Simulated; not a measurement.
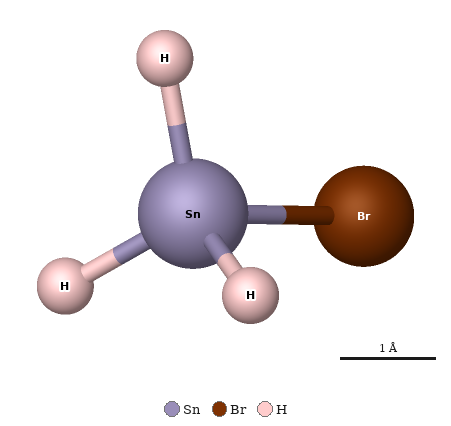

Figure 1. The starting structure (ball-and-stick view, seen at a tilt). Sticks mark near contacts.

Geometry relaxation, with input and output: SnH3Br

The run: geometry relaxation of SnH3Br. Method and program: RKS PBE0-D4/def2-TZVP.

Figures and captions count atoms from 1; the log counts them from 0 in places.

Input file
```yaml
crystal:
  periodic: [false, false, false]
  atoms:
    - {symbol: Sn, position_ang: [-0.234820, -2.220238, -0.298327]}
    - {symbol: Br, position_ang: [2.079482, -1.544592, 0.302923]}
    - {symbol: H, position_ang: [-0.127762, -2.990412, -1.810258]}
    - {symbol: H, position_ang: [-0.755703, -3.275798, 0.928475]}
    - {symbol: H, position_ang: [-1.155285, -0.793551, -0.360658]}
basis:
  gaussian: {orbitals: def2-TZVP}
hamiltonian: {xc: pbe0, dispersion: d4}
relax: {f_tol: 0.005, max_steps: 200}
```

Launched with:
```bash
dft run in.yaml --threads 8 --pin off --events-out ev --progress --plain --max-ram 19148MiB
```

What the program printed
```
Functional definition: PBE0
  name "PBE0"
  cite "Adamo & Barone, J. Chem. Phys. 110, 6158 (1999) doi:10.1063/1.478522"
  cite "Perdew, Burke & Ernzerhof, Phys. Rev. Lett. 77, 3865 (1996) doi:10.1103/PhysRevLett.77.3865"
  parent pbe
  parameter a = 0.25
  parameter kappa = 0.804
  parameter beta = 0.06672455060314922
  exchange = (1 - a)*pbe_x(kappa = kappa, mu = beta*pi^2/3) + a*exact_x
  correlation = pbe_c(beta = beta)
1006 factors; their error is unknown
mean field evaluation 1: about -75918.4961 eV, gradient 1.3e1 eV
mean field evaluation 2: about -75918.6481 eV, gradient 1.1e1 eV
mean field evaluation 4: about -75918.8708 eV, gradient 3.6e-1 eV
mean field evaluation 8: about -75919.3833 eV, gradient 7.6e-2 eV
mean field -75919.38334984 eV, -2789.9858781005 hartree, gradient 3.6e-5 eV, S^2 0.000000; 0 other end points of the search recorded, 0 dependent functions left out
the calculation of the forces begins
reference -75919.38338100 eV, -2789.9858792455 hartree; 30, 30 occupied and 86, 86 virtual orbitals, 1006 factors
relax step   1: F+E_penalty+E_count = -75919.45858247 eV  Δ(F+E_penalty+E_count) = +0.000e0 eV  max|allowed force component| = 3.083e-2 eV/Å  Δτ_max = 0.0000 Å  (23 SCF iters, accepted)
these checks for a lower state are left out or cut short: starts, cluster_reference, orbital_swaps, neighbouring_geometries, increment
1006 factors; their error is unknown
mean field evaluation 16: about -75918.8721 eV, gradient 3.8e-4 eV
mean field -75919.38337378 eV, -2789.9858789801 hartree, gradient 1.3e-5 eV, S^2 0.000000; 0 other end points of the search recorded, 0 dependent functions left out
the calculation of the forces begins
reference -75919.38340494 eV, -2789.9858801251 hartree; 30, 30 occupied and 86, 86 virtual orbitals, 1006 factors
relax step   2: F+E_penalty+E_count = -75919.45861472 eV  Δ(F+E_penalty+E_count) = -3.225e-5 eV  max|allowed force component| = 1.533e-2 eV/Å  Δτ_max = 0.0050 Å  (29 SCF iters, accepted)
these checks for a lower state are left out or cut short: starts, cluster_reference, orbital_swaps, neighbouring_geometries, increment
1006 factors; their error is unknown
mean field -75919.38340316 eV, -2789.9858800600 hartree, gradient 1.3e-5 eV, S^2 0.000000; 0 other end points of the search recorded, 0 dependent functions left out
the calculation of the forces begins
reference -75919.38343432 eV, -2789.9858812050 hartree; 30, 30 occupied and 86, 86 virtual orbitals, 1006 factors
relax step   3: F+E_penalty+E_count = -75919.45863990 eV  Δ(F+E_penalty+E_count) = -2.518e-5 eV  max|allowed force component| = 2.438e-4 eV/Å  Δτ_max = 0.0023 Å  (30 SCF iters, accepted)
1006 factors; their error is unknown
mean field evaluation 32: about -75919.3834 eV, gradient 1.3e-4 eV
```

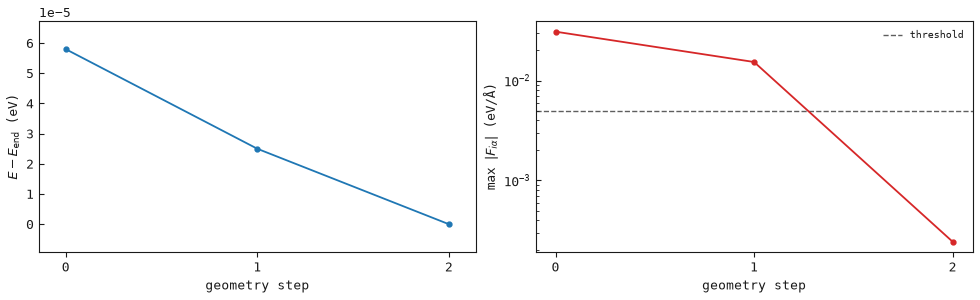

Figure 2. Progress of the relaxation, step by step (the first geometry is step 0 here and step 1 in the log). No atom moves by more than 0.005 Å after the best rigid fit. After 2 geometry steps the energy has fallen by next to nothing (0.0 eV). The largest force component goes from 0.031 to 0.00024 eV/Å.

```
mean field -75919.38340316 eV, -2789.9858800600 hartree, gradient 1.3e-5 eV, S^2 0.000000; 1 other end points of the search recorded, 0 dependent functions left out
the calculation of the forces begins
reference -75919.38343432 eV, -2789.9858812050 hartree; 30, 30 occupied and 86, 86 virtual orbitals, 1006 factors
Total energy: -75919.45867106 eV, -2789.9886461041 hartree
Atom 0 at    -0.233049    -2.222099    -0.298072 Å, force    -0.000088    -0.000024    -0.000020 eV/Å
Atom 1 at     2.078375    -1.542015     0.302887 Å, force     0.000054    -0.000191    -0.000002 eV/Å
Atom 2 at    -0.129313    -2.990735    -1.810983 Å, force     0.000115     0.000046     0.000106 eV/Å
Atom 3 at    -0.757477    -3.276251     0.928385 Å, force     0.000162     0.000058    -0.000034 eV/Å
Atom 4 at    -1.152623    -0.793491    -0.360062 Å, force    -0.000244     0.000111    -0.000051 eV/Å
Dipole moment:    -0.453395    -0.133424    -0.117881 e Å
```

Trajectory as extended XYZ (Å, eV, eV/Å), 3 frames, from step=1 to step=3
```
5
Properties=species:S:1:pos:R:3:forces:R:3 step=1 energy=-75919.45858
Sn   -0.2348   -2.2202   -0.2983    0.0308  -0.0199   0.0053
Br    2.0795   -1.5446    0.3029   -0.0169   0.0014  -0.0038
H    -0.1278   -2.9904   -1.8103   -0.0044   0.0026  -0.0009
H    -0.7557   -3.2758    0.9285   -0.0046   0.0025  -0.0007
H    -1.1553   -0.7936   -0.3607   -0.0049   0.0134   0.0002
5
Properties=species:S:1:pos:R:3:forces:R:3 step=2 energy=-75919.45861
Sn   -0.2321   -2.2235   -0.2980   -0.0153   0.0109  -0.0025
Br    2.0775   -1.5401    0.3028    0.0100  -0.0020   0.0022
H    -0.1303   -2.9909   -1.8115    0.0028  -0.0020   0.0007
H    -0.7587   -3.2766    0.9284    0.0030  -0.0018   0.0002
H    -1.1504   -0.7935   -0.3596   -0.0005  -0.0052  -0.0006
5
Properties=species:S:1:pos:R:3:forces:R:3 step=3 energy=-75919.45864
Sn   -0.2330   -2.2221   -0.2981   -0.0001   0.0000   0.0000
Br    2.0784   -1.5420    0.3029    0.0001  -0.0002   0.0000
H    -0.1293   -2.9907   -1.8110    0.0001   0.0000   0.0001
H    -0.7575   -3.2763    0.9284    0.0002   0.0001   0.0000
H    -1.1526   -0.7935   -0.3601   -0.0002   0.0001  -0.0001
```

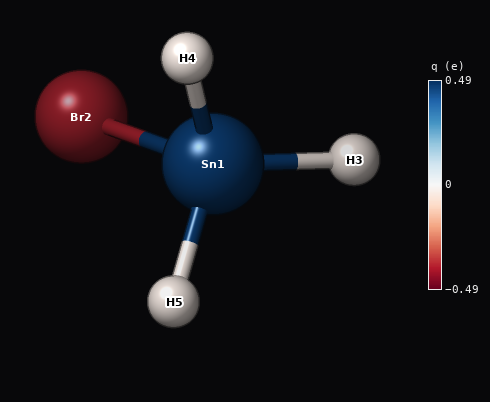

Figure 3. Mulliken charges, as the colour of each atom (ball-and-stick view, seen at a tilt; atoms are numbered from 1 in the order of the input; Mulliken charges depend strongly on the basis). By element: Sn +0.47, Br −0.37 and H −0.03 e.

Results in brief

| quantity | value |
| --- | --- |
| outcome | converged |
| total energy | −75919.4587 eV |
| mean-field energy | −75919.3834 eV |
| dispersion energy | −0.0752 eV |
| SCF solution under orbital rotations | stable |
| largest force (length of the vector) at the end | under 0.001 eV/Å |
| dipole moment | 2.34 D |
| hardware | 8 threads of Oxide Virtual Turin-like, 27 GiB of memory available, shared host |
| wall time | 4.5 s (CPU time 21 s) |
| peak memory | 0.47 GiB |
